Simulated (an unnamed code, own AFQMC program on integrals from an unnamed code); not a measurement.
# C2H2 (singlet): AFQMC on the coupled-cluster ladder at distance C1–C2 = 1.930 Å, cc-pVDZ

How near does AFQMC come to the top of the ladder for C2H2 (singlet)?

Method: cc-pVDZ, frozen cores; program: unnamed code, Gaussian basis, and an in-house AFQMC program on its integrals; all values are calculated.

Plan: PBE (unrestricted); r2SCAN (unrestricted); PBE0 (unrestricted); B3LYP (unrestricted); wB97M-V (unrestricted); B2PLYP (unrestricted); CCSD(T) on RHF; CCSDT(Q) on RHF; Phaseless AFQMC, CISD trial on RHF; Phaseless AFQMC, single-determinant trial on RHF; UHF; CCSD(T) on UHF; CCSDT(Q) on UHF; Phaseless AFQMC, CISD trial on UHF; Phaseless AFQMC, single-determinant trial on UHF.

4 further runs of the same task are left out: 1 for a known fault of the program, 3 that didn't finish.

## (1) The system

The geometry derives from a PBE0/def2-TZVP stationary point (not a proven minimum). One bond is set to the value named and the two fragments are kept rigid.

4 atoms, charge 0, spin multiplicity 1.

Atoms are counted from 1 here; the program's logs count them from 0.

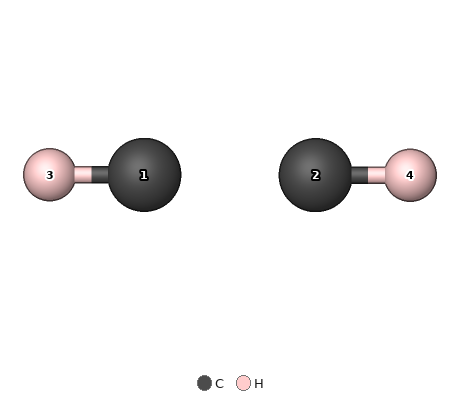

The geometry (carbon dark grey, hydrogen pink); atoms are numbered from 1 in the order of the file.

## (2) PBE (unrestricted)

File in.yaml:

```yaml
crystal:
  periodic: [false, false, false]
  atoms:
    - {symbol: C, position_ang: [0.000000, 0.000000, 0.965000]}
    - {symbol: C, position_ang: [0.000000, 0.000000, -0.965000]}
    - {symbol: H, position_ang: [0.000000, 0.000000, 2.029687]}
    - {symbol: H, position_ang: [0.000000, 0.000000, -2.029687]}
basis:
  gaussian: {orbitals: cc-pVDZ}
magnetization: {spin_polarized: true, initial_magnetization: 0}
hamiltonian: {xc: {name: PBE}}
output: {orbitals: {seedname: orbitals}}
```

The run is started by

```bash
$ dft run in.yaml --threads 1 --pin off --events-out ev --progress --plain --max-ram 1382MiB
```

The program printed:

```text
Functional definition: PBE
  name "PBE"
  cite "Perdew, Burke & Ernzerhof, Phys. Rev. Lett. 77, 3865 (1996) doi:10.1103/PhysRevLett.77.3865"
  parent pbe
  parameter kappa = 0.804
  parameter beta = 0.06672455060314922
  exchange = pbe_x(kappa = kappa, mu = beta*pi^2/3)
  correlation = pbe_c(beta = beta)
476 factors; their error is unknown
mean field evaluation 1: about -2091.9506 eV, gradient 1.3e1 eV
mean field evaluation 2: about -2092.1618 eV, gradient 1.2e1 eV
mean field evaluation 4: about -2093.0402 eV, gradient 8.8e-2 eV
mean field evaluation 8: about -2093.0300 eV, gradient 6.2e-4 eV
mean field evaluation 16: about -2093.0378 eV, gradient 1.6e-1 eV
mean field evaluation 32: about -2093.5363 eV, gradient 8.3e-1 eV
mean field -2093.59760116 eV, -76.9382927512 hartree, gradient 2.1e-5 eV, S^2 1.338956; 4 other end points of the search recorded, 0 dependent functions left out
reference -2093.59762300 eV, -76.9382935537 hartree; 7, 7 occupied and 31, 31 virtual orbitals, 476 factors
Total energy: -2093.59762300 eV, -76.9382935537 hartree
```

It took 2.5 s on 1 thread of Arm Neoverse V2, shared host.

From the report: ⟨S²⟩ of the determinant 1.339 (pure singlet: 0.00). The determinant is far from a pure spin state, so its energy mixes those of several spin states (harmless only where they are near-degenerate, as at dissociation).

## (3) r2SCAN (unrestricted)

Changes to in.yaml since step 2:

```diff
@@ -10,3 +10,2 @@
 magnetization: {spin_polarized: true, initial_magnetization: 0}
-hamiltonian: {xc: {name: PBE}}
-output: {orbitals: {seedname: orbitals}}
+hamiltonian: {xc: {name: r2SCAN}}
```

Same command.

The program printed:

```text
Functional definition: r2SCAN
  name "r2SCAN"
  cite "Furness, Kaplan, Ning, Perdew & Sun, J. Phys. Chem. Lett. 11, 8208 (2020) doi:10.1021/acs.jpclett.0c02405"
  cite "Furness, Kaplan, Ning, Perdew & Sun, J. Phys. Chem. Lett. 11, 9248 (2020) doi:10.1021/acs.jpclett.0c03077"
  parent r2scan
  parameter k0 = 0.174
  parameter k1 = 0.065
  parameter a1 = 4.9479
  exchange = r2scan_x(k0 = k0, k1 = k1, a1 = a1)
  correlation = r2scan_c
476 factors; their error is unknown
mean field evaluation 1: about -2093.2656 eV, gradient 1.1e1 eV
mean field evaluation 2: about -2093.5840 eV, gradient 8.5e0 eV
mean field evaluation 4: about -2094.0203 eV, gradient 6.2e-2 eV
mean field evaluation 8: about -2094.0100 eV, gradient 1.5e-3 eV
mean field evaluation 16: about -2095.1236 eV, gradient 2.0e0 eV
mean field evaluation 32: about -2094.0195 eV, gradient 3.8e-1 eV
mean field -2095.48763776 eV, -77.0077503152 hartree, gradient 6.4e-6 eV, S^2 1.723757; 4 other end points of the search recorded, 0 dependent functions left out
reference -2095.48764463 eV, -77.0077505677 hartree; 7, 7 occupied and 31, 31 virtual orbitals, 476 factors
Total energy: -2095.48764463 eV, -77.0077505677 hartree
```

It took 3.6 s on 1 thread of Arm Neoverse V2, shared host.

From the report: ⟨S²⟩ of the determinant 1.724 (pure singlet: 0.00). The determinant is far from a pure spin state, so its energy mixes those of several spin states (harmless only where they are near-degenerate, as at dissociation).

## (4) PBE0 (unrestricted)

Changes to in.yaml since step 3:

```diff
@@ -10,2 +10,3 @@
 magnetization: {spin_polarized: true, initial_magnetization: 0}
-hamiltonian: {xc: {name: r2SCAN}}
+hamiltonian: {xc: {name: PBE0}}
+output: {orbitals: {seedname: orbitals}}
```

Launched as before.

The program printed (excerpt; [...] marks lines left out):

```text
Functional definition: PBE0
  name "PBE0"
  cite "Adamo & Barone, J. Chem. Phys. 110, 6158 (1999) doi:10.1063/1.478522"
  cite "Perdew, Burke & Ernzerhof, Phys. Rev. Lett. 77, 3865 (1996) doi:10.1103/PhysRevLett.77.3865"
  parent pbe
[...]
356 factors; integrals over basis functions are off by at most 4.7e-4 eV
[...]
mean field -2093.74742663 eV, -76.9437987357 hartree, gradient 1.1e-5 eV, S^2 1.677803; 5 other end points of the search recorded, 0 dependent functions left out
reference -2093.74744262 eV, -76.9437993234 hartree; 7, 7 occupied and 31, 31 virtual orbitals, 356 factors
Total energy: -2093.74744262 eV, -76.9437993234 hartree
```

Run time: 1.6 s. Hardware: 1 thread of Arm Neoverse V2, shared host.

From the report: ⟨S²⟩ of the determinant 1.678 (pure singlet: 0.00). The determinant is far from a pure spin state, so its energy mixes those of several spin states (harmless only where they are near-degenerate, as at dissociation).

## (5) B3LYP (unrestricted)

Changes to in.yaml since step 4:

```diff
@@ -10,3 +10,2 @@
 magnetization: {spin_polarized: true, initial_magnetization: 0}
-hamiltonian: {xc: {name: PBE0}}
-output: {orbitals: {seedname: orbitals}}
+hamiltonian: {xc: {name: B3LYP}}
```

Launched as before.

The program printed (excerpt; [...] marks lines left out):

```text
Functional definition: B3LYP
  name "B3LYP"
  cite "Stephens, Devlin, Chabalowski & Frisch, J. Phys. Chem. 98, 11623 (1994) doi:10.1021/j100096a001"
  cite "Becke, Phys. Rev. A 38, 3098 (1988) doi:10.1103/PhysRevA.38.3098"
  cite "Lee, Yang & Parr, Phys. Rev. B 37, 785 (1988) doi:10.1103/PhysRevB.37.785"
  cite "Vosko, Wilk & Nusair, Can. J. Phys. 58, 1200 (1980) doi:10.1139/p80-159"
[...]
356 factors; integrals over basis functions are off by at most 4.7e-4 eV
[...]
mean field -2096.44383041 eV, -77.0428897469 hartree, gradient 1.6e-5 eV, S^2 1.529228; 4 other end points of the search recorded, 0 dependent functions left out
reference -2096.44399321 eV, -77.0428957297 hartree; 7, 7 occupied and 31, 31 virtual orbitals, 356 factors
Total energy: -2096.44399321 eV, -77.0428957297 hartree
```

It took 1.7 s on 1 thread of Arm Neoverse V2, shared host.

From the report: ⟨S²⟩ of the determinant 1.529 (pure singlet: 0.00). The determinant is far from a pure spin state, so its energy mixes those of several spin states (harmless only where they are near-degenerate, as at dissociation).

## (6) wB97M-V (unrestricted)

Changes to in.yaml since step 5:

```diff
@@ -10,2 +10,3 @@
 magnetization: {spin_polarized: true, initial_magnetization: 0}
-hamiltonian: {xc: {name: B3LYP}}
+hamiltonian: {xc: {name: wB97M-V}}
+output: {orbitals: {seedname: orbitals}}
```

The command is unchanged.

The program printed (excerpt; [...] marks lines left out):

```text
Functional definition: wB97M-V
  name "wB97M-V"
  cite "Mardirossian & Head-Gordon, J. Chem. Phys. 144, 214110 (2016) doi:10.1063/1.4952647"
  cite "Becke, J. Chem. Phys. 107, 8554 (1997) doi:10.1063/1.475007"
  cite "Vydrov & Van Voorhis, J. Chem. Phys. 133, 244103 (2010) doi:10.1063/1.3521275"
  # Of w^i u^j: cxij and so on, Table III.
[...]
  gx(w, u) = 1 - cx + cx01*u + cx10*w
  gss(w, u) = css00 + css04*u^4 + css10*w + css20*w^2 + css43*w^4*u^3
  gos(w, u) = cos00 + cos10*w + (cos20 + cos21*u)*w^2 + (cos60 + cos61*u)*w^6
[...]
      + integral(e_c_pw_mod_opposite_spin*gos(b97_w_opposite, b97_u_opposite)) + vv10(b, c)
356 factors; integrals over basis functions are off by at most 4.7e-4 eV
118 factors; integrals over basis functions are off by at most 3.0e-5 eV
[...]
mean field -2095.11187937 eV, -76.9939414490 hartree, gradient 2.5e-5 eV, S^2 1.613732; 3 other end points of the search recorded, 0 dependent functions left out
reference -2095.11190469 eV, -76.9939423794 hartree; 7, 7 occupied and 31, 31 virtual orbitals, 356 factors
Total energy: -2095.11190469 eV, -76.9939423794 hartree
```

It took 5.5 s on 1 thread of Arm Neoverse V2, shared host.

From the report: ⟨S²⟩ of the determinant 1.614 (pure singlet: 0.00). The determinant is far from a pure spin state, so its energy mixes those of several spin states (harmless only where they are near-degenerate, as at dissociation).

## (7) B2PLYP (unrestricted)

Changes to in.yaml since step 6:

```diff
@@ -10,3 +10,3 @@
 magnetization: {spin_polarized: true, initial_magnetization: 0}
-hamiltonian: {xc: {name: wB97M-V}}
-output: {orbitals: {seedname: orbitals}}
+hamiltonian: {xc: {name: B2PLYP}}
+correlation: {electrons: outside_noble_gas}
```

Same command.

The program printed (excerpt; [...] marks lines left out):

```text
Functional definition: B2PLYP
  name "B2PLYP"
  cite "Grimme, J. Chem. Phys. 124, 034108 (2006) doi:10.1063/1.2148954"
  cite "Becke, Phys. Rev. A 38, 3098 (1988) doi:10.1103/PhysRevA.38.3098"
  cite "Lee, Yang & Parr, Phys. Rev. B 37, 785 (1988) doi:10.1103/PhysRevB.37.785"
[...]
356 factors; integrals over basis functions are off by at most 4.7e-4 eV
[...]
mean field -2092.24870412 eV, -76.8887216994 hartree, gradient 2.1e-6 eV, S^2 1.870993; 5 other end points of the search recorded, 0 dependent functions left out
2 core orbitals not correlated: weight in the atoms' cores, before any rotation towards them, 1.000 or more for the frozen orbitals, at most 0.000 for the correlated occupied ones
reference -2092.24880685 eV, -76.8887254745 hartree; 5, 5 occupied and 31, 31 virtual orbitals, 356 factors
second order -5.99121106 eV of doubles, -0.00000000 eV of singles
Total energy: -2093.86643384 eV, -76.9481721698 hartree
```

Run time: 1.9 s. Hardware: 1 thread of Arm Neoverse V2, shared host.

From the report: ⟨S²⟩ of the determinant 1.871 (pure singlet: 0.00). The determinant is far from a pure spin state, so its energy mixes those of several spin states (harmless only where they are near-degenerate, as at dissociation).

## (8) CCSD(T) on RHF

Changes to in.yaml since step 7:

```diff
@@ -9,4 +9,3 @@
   gaussian: {orbitals: cc-pVDZ}
-magnetization: {spin_polarized: true, initial_magnetization: 0}
-hamiltonian: {xc: {name: B2PLYP}}
-correlation: {electrons: outside_noble_gas}
+magnetization: {spin_polarized: false}
+correlation: {method: ccsd_t, electrons: outside_noble_gas, hamiltonian_folder: ham}
```

Launched as before.

The program printed (excerpt; [...] marks lines left out):

```text
Functional definition: HF
  name "HF"
  cite "Fock, Z. Phys. 61, 126 (1930) doi:10.1007/BF01340294"
  parent pbe
[...]
356 factors; integrals over basis functions are off by at most 4.7e-4 eV
[...]
mean field -2079.88228446 eV, -76.4342641591 hartree, gradient 2.5e-6 eV, S^2 0.000000; 5 other end points of the search recorded, 0 dependent functions left out; unrestricted orbitals would lower it
[...]
determinant -2079.88228446 eV, -76.4342641591 hartree, with singles and doubles -2089.74524546 eV, -76.7967212905 hartree
determinant -2079.18067410 eV, -76.4084804541 hartree, with singles and doubles -2089.87900829 eV, -76.8016369837 hartree
determinant -2077.79794098 eV, -76.3576659491 hartree, with singles and doubles -2084.49080372 eV, -76.6036241180 hartree
determinant -2076.47778331 eV, -76.3091510495 hartree, with singles and doubles -2085.06852816 eV, -76.6248550997 hartree
determinant -2079.88228446 eV, -76.4342641591 hartree, with singles and doubles -2090.02950102 eV, -76.8071674895 hartree
determinant -2079.18067410 eV, -76.4084804541 hartree, with singles and doubles -2090.00384921 eV, -76.8062248030 hartree
unrestricted determinant -2084.90159579 eV, -76.6187204483 hartree, S^2 2.2318
2 core orbitals not correlated: weight in the atoms' cores, before any rotation towards them, 1.000 or more for the frozen orbitals, at most 0.000 for the correlated occupied ones
reference -2079.18067410 eV, -76.4084804541 hartree; 5, 5 occupied and 31, 31 virtual orbitals, 356 factors
second order -11.87295928 eV of doubles, -0.00000000 eV of singles
cycle   1  -8.95173833 eV  change     1.5e0 eV  update   2.2e-1
[...]
cycle  14  -10.82317332 eV  change    1.6e-6 eV  update   1.9e-6
perturbative correction -1.18742455 eV, -0.0436370475 hartree
WARN: these amplitudes may be one of several solutions (largest doubles amplitude 0.31, level shift 2.19 eV)
Total energy: -2091.19127198 eV, -76.8498617849 hartree
```

Wall time 0.96 s (1 thread of Arm Neoverse V2, shared host).

From the report: correlation -12.0106 eV; T1 0.033; largest double amplitude 0.31. The report flags that the cluster equations may have other roots.

This run also writes the integrals to the folder ham.

## (9) CCSDT(Q) on RHF

Changes to in.yaml since step 8:

```diff
@@ -10,2 +10,2 @@
 magnetization: {spin_polarized: false}
-correlation: {method: ccsd_t, electrons: outside_noble_gas, hamiltonian_folder: ham}
+correlation: {method: ccsdt_q, electrons: outside_noble_gas}
```

Same command.

The program printed (excerpt; [...] marks lines left out):

```text
Functional definition: HF
  name "HF"
  cite "Fock, Z. Phys. 61, 126 (1930) doi:10.1007/BF01340294"
  parent pbe
[...]
664 factors; integrals over basis functions are off by at most 1.1e-7 eV
[...]
mean field -2079.88232502 eV, -76.4342656497 hartree, gradient 9.1e-7 eV, S^2 0.000000; 5 other end points of the search recorded, 0 dependent functions left out; unrestricted orbitals would lower it
[...]
determinant -2079.88232502 eV, -76.4342656497 hartree, with singles and doubles -2089.74528958 eV, -76.7967229119 hartree
determinant -2079.18072922 eV, -76.4084824794 hartree, with singles and doubles -2089.87901980 eV, -76.8016374068 hartree
determinant -2077.79797368 eV, -76.3576671507 hartree, with singles and doubles -2084.49086818 eV, -76.6036264869 hartree
determinant -2076.47777384 eV, -76.3091507013 hartree, with singles and doubles -2085.06852590 eV, -76.6248550166 hartree
determinant -2079.88232502 eV, -76.4342656497 hartree, with singles and doubles -2090.02950395 eV, -76.8071675973 hartree
determinant -2079.18072922 eV, -76.4084824794 hartree, with singles and doubles -2090.00385000 eV, -76.8062248321 hartree
unrestricted determinant -2084.90161227 eV, -76.6187210537 hartree, S^2 2.2318
2 core orbitals not correlated: weight in the atoms' cores, before any rotation towards them, 1.000 or more for the frozen orbitals, at most 0.000 for the correlated occupied ones
reference -2079.18072922 eV, -76.4084824794 hartree; 5, 5 occupied and 31, 31 virtual orbitals, 664 factors
second order -11.87294327 eV of doubles, -0.00000000 eV of singles
cycle   1  -8.95171303 eV  change     1.5e0 eV  update   2.4e-1
[...]
cycle  24  -11.96787845 eV  change    1.2e-7 eV  update   1.2e-7
perturbative correction -0.13952268 eV, -0.0051273641 hartree
WARN: the results are in doubt because among natural orbitals full CI differs from the method by +0.143 eV
Total energy: -2091.28813036 eV, -76.8534212646 hartree
In doubt: among natural orbitals full CI differs from the method by +0.143 eV
```

It took 4 s on 1 thread of Arm Neoverse V2, shared host.

From the report: correlation -12.1074 eV; T1 0.032; largest double amplitude 0.39. The program marks this result as in doubt; its last lines say why.

## (10) Phaseless AFQMC, CISD trial on RHF

It reads the integrals that the CCSD(T) run on this determinant wrote.

The run is started by

```bash
$ afqmc ham --method phaseless --trial cisd --walkers 60 --populations 1 --least-time 40 --time-step 0.005 --steps-per-block 50 --equilibration-blocks 40 --max-blocks 300 --target-error 0.00076 --factor-cut 1e-05 --seed 6105 --release-times 0.24,0.51,0.99,1.62,2.4 --release-step 0.03 --release-every 4 --taylor-order 6
```

The program printed:

```text
orbitals 36  electrons 5 5  factors 262 of 356
reference energy -76.40848045 Eh
CCSD correlation -0.39774323 Eh in 14 cycles, weight of the determinant in the CISD state 0.6760
energy of the start -76.806224 Eh
 block  time / (1/Eh)  mean weight  energy / Eh
     1     0.250  0.9987  -76.798595
     2     0.500  0.9995  -76.800876
     3     0.750  1.0011  -76.811087
     4     1.000  0.9998  -76.874446
     5     1.250  0.9976  -76.845214
     6     1.500  0.9986  -76.823060
     7     1.750  0.9967  -76.801894
     8     2.000  1.0002  -76.812016
     9     2.250  0.9959  -76.835031
    10     2.500  0.9993  -76.827271
    17     4.250  1.0005  -76.796950
    25     6.250  1.0011  -76.826303
    33     8.250  0.9975  -76.803723
    41    10.250  1.0005  -76.812102
    49    12.250  1.0025  -76.811068
    57    14.250  1.0006  -76.800802
    65    16.250  0.9964  -76.854286
    73    18.250  1.0002  -76.859529
    81    20.250  0.9999  -76.795024
    89    22.250  0.9991  -76.849886
    97    24.250  0.9986  -76.810817
   105    26.250  0.9975  -76.815953
   113    28.250  0.9977  -76.803183
   121    30.250  1.0015  -76.868795
   129    32.250  1.0006  -76.845357
   137    34.250  0.9987  -76.812784
   145    36.250  0.9983  -76.853166
   153    38.250  1.0004  -76.835560
   161    40.250  1.0005  -76.818374
   169    42.250  0.9992  -76.845978
   177    44.250  0.9972  -76.818039
   185    46.250  0.9995  -76.932132
   193    48.250  0.9972  -76.822176
   201    50.250  1.0005  -76.826814
   209    52.250  0.9990  -76.874788
   217    54.250  1.0018  -76.836270
   225    56.250  0.9995  -76.836963
   233    58.250  1.0012  -76.840477
   241    60.250  1.0029  -76.846660
   249    62.250  1.0013  -76.827741
   257    64.250  0.9946  -76.836210
   265    66.250  0.9981  -76.830230
   273    68.250  0.9987  -76.816352
   281    70.250  1.0015  -76.814732
   289    72.250  1.0007  -76.807245
   297    74.250  1.0010  -76.856044
   305    76.250  0.9982  -76.848466
   313    78.250  0.9994  -76.841642
   321    80.250  0.9957  -76.823061
   329    82.250  0.9991  -76.817658
   337    84.250  0.9980  -76.816092
blocks merged  error / Eh  count
     1  0.001480  300
     2  0.001827  150
     4  0.002026  75
     8  0.002517  37
    16  0.002933  18
    32  0.003730  9
released: time / (1/Eh)  energy / Eh  error  mean overlap
  0.24  -76.834753  0.003851  0.9984
  0.51  -76.838702  0.003358  1.0093
  0.99  -76.840898  0.003017  1.0025
  1.62  -76.839392  0.003089  1.0231
  2.40  -76.839903  0.004064  1.0427
energy -76.829785 +/- 0.002933 Eh
```

Energy -2090.6449 ± 0.0798 eV. The run doesn't count as converged. Caveats: constraint bias not in the error; error above the target; other roots. The error still grows with block length (0.0685 to 0.1015 eV), so the bar may be too small.

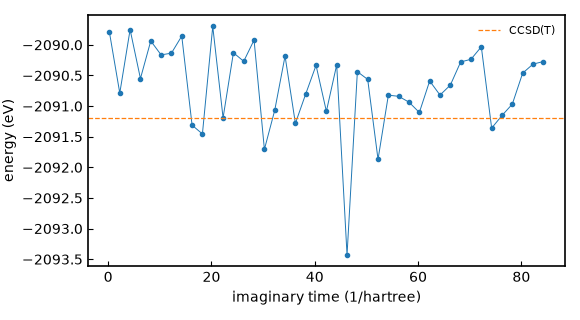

Block energies along the walk.

## (11) Phaseless AFQMC, single-determinant trial on RHF

It reads the integrals that the CCSD(T) run on this determinant wrote.

The run is started by

```bash
$ afqmc ham --method phaseless --trial hf --walkers 120 --populations 1 --least-time 40 --time-step 0.005 --steps-per-block 20 --equilibration-blocks 160 --max-blocks 600 --target-error 0.00228 --factor-cut 1e-05 --seed 9710 --taylor-order 6
```

The program printed:

```text
orbitals 36  electrons 5 5  factors 262 of 356
reference energy -76.40848045 Eh
CCSD correlation -0.39774323 Eh in 14 cycles, weight of the determinant in the CISD state 0.6760
energy of the start -76.408481 Eh
 block  time / (1/Eh)  mean weight  energy / Eh
     1     0.100  1.0025  -76.479901
     2     0.200  1.0014  -76.528808
     3     0.300  1.0037  -76.584211
     4     0.400  1.0018  -76.616764
     5     0.500  1.0030  -76.646116
     6     0.600  1.0000  -76.697268
     7     0.700  0.9995  -76.718769
     8     0.800  1.0013  -76.719043
     9     0.900  1.0027  -76.714138
    10     1.000  0.9999  -76.717230
    20     2.000  0.9994  -76.709804
    39     3.900  1.0002  -76.737358
    58     5.800  0.9997  -76.737966
    77     7.700  1.0009  -76.822082
    96     9.600  1.0034  -76.749700
   115    11.500  0.9899  -76.719303
   134    13.400  1.0017  -76.761664
   153    15.300  0.9978  -76.767353
   172    17.200  1.0007  -76.762784
   191    19.100  1.0039  -76.900193
   210    21.000  0.9985  -76.908526
   229    22.900  1.0004  -76.750278
   248    24.800  0.9991  -76.779672
   267    26.700  1.0012  -76.833059
   286    28.600  0.9992  -76.712365
   305    30.500  1.0003  -76.731945
   324    32.400  0.9997  -76.793083
   343    34.300  1.0008  -76.724076
   362    36.200  1.0001  -76.787390
   381    38.100  0.9987  -76.683312
   400    40.000  0.9994  -76.781867
   419    41.900  1.0012  -76.773848
   438    43.800  0.9997  -76.761202
   457    45.700  1.0012  -76.733363
   476    47.600  1.0017  -76.744503
   495    49.500  0.9991  -76.898303
   514    51.400  1.0014  -76.728847
   533    53.300  1.0003  -76.810733
   552    55.200  0.9975  -76.818377
   571    57.100  0.9978  -76.816573
   590    59.000  1.0004  -76.754582
   609    60.900  0.9999  -76.741288
   628    62.800  0.9993  -76.799347
   647    64.700  1.0000  -76.952988
   666    66.600  1.0021  -76.802162
   685    68.500  0.9998  -76.794713
   704    70.400  0.9999  -76.877927
   723    72.300  0.9987  -76.782356
   742    74.200  0.9999  -76.742825
blocks merged  error / Eh  count
     1  0.002959  600
     2  0.003899  300
     4  0.005134  150
     8  0.006508  75
    16  0.007497  37
    32  0.008900  18
    64  0.009368  9
energy -76.801810 +/- 0.008900 Eh
```

Energy -2089.8837 ± 0.2422 eV. The run doesn't count as converged. Caveats: constraint bias not in the error; error above the target; other roots.

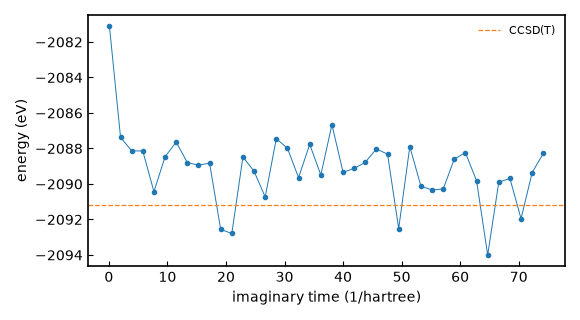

Block energies along the walk.

(Part 1 of 2 ends here.)
